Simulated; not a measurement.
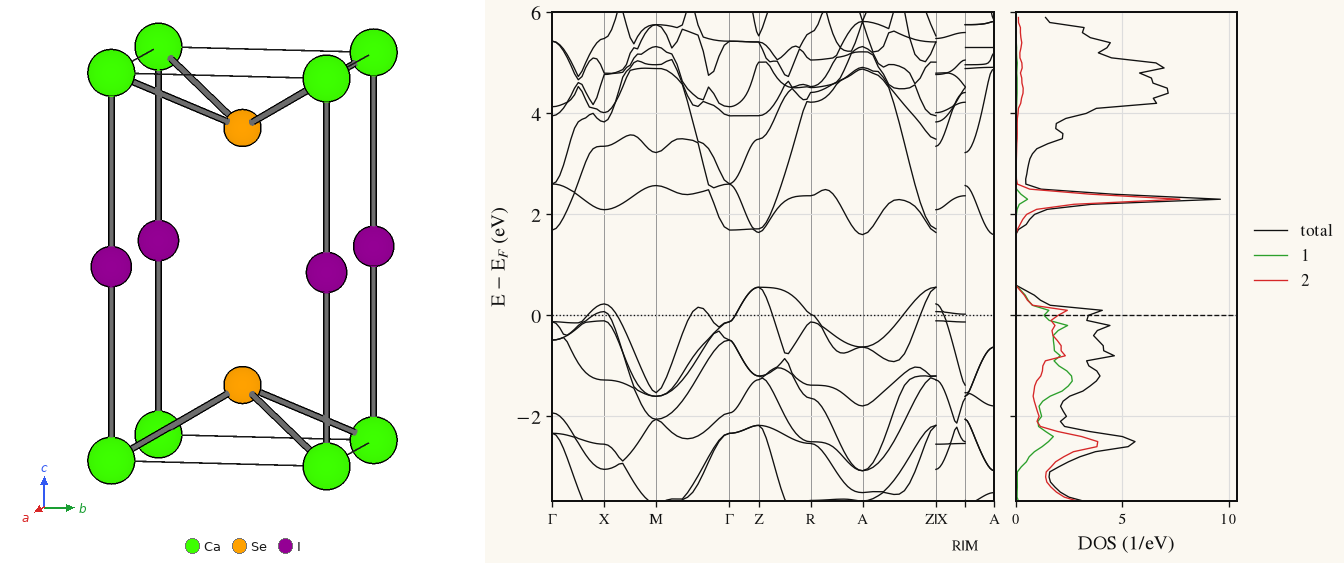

Band structure and density of states, beside the structure. Energies are counted from the Fermi level. The partial curves are projected on Löwdin-orthogonalised atomic shells; they sum to less than the total at higher energies, where shells without a projector contribute.

Calculation on CaSe2I, space group P4/mmm (No. 123), 4 atoms in the cell; a = 4.03 Å, b = 4.03 Å, c = 7.15 Å, α = 90.00°, β = 90.00°, γ = 90.00°.

Computed with an electronic-structure code: DFT PBE, scalar-relativistic, plane waves, PAW, no spin polarisation, 12×12×8 k mesh, 420 eV cutoff, Gaussian smearing of 0.1 eV.

Question: The numbered curves are projections. Which is which? The candidates: I, Se.

Answer: 1 is I; 2 is Se.

Question: Does this material conduct, going by its bands?

Answer: A metal: 2 bands cross the Fermi level along this path.

The structure is an invented one, so it need not be a known or stable phase.

The PBE single point behind this (4 atoms in its input) took 1.9 min (wall time) on one thread of Arm Neoverse V1, with a peak memory of 0.87 GiB. The host was shared, and the program was a development build.
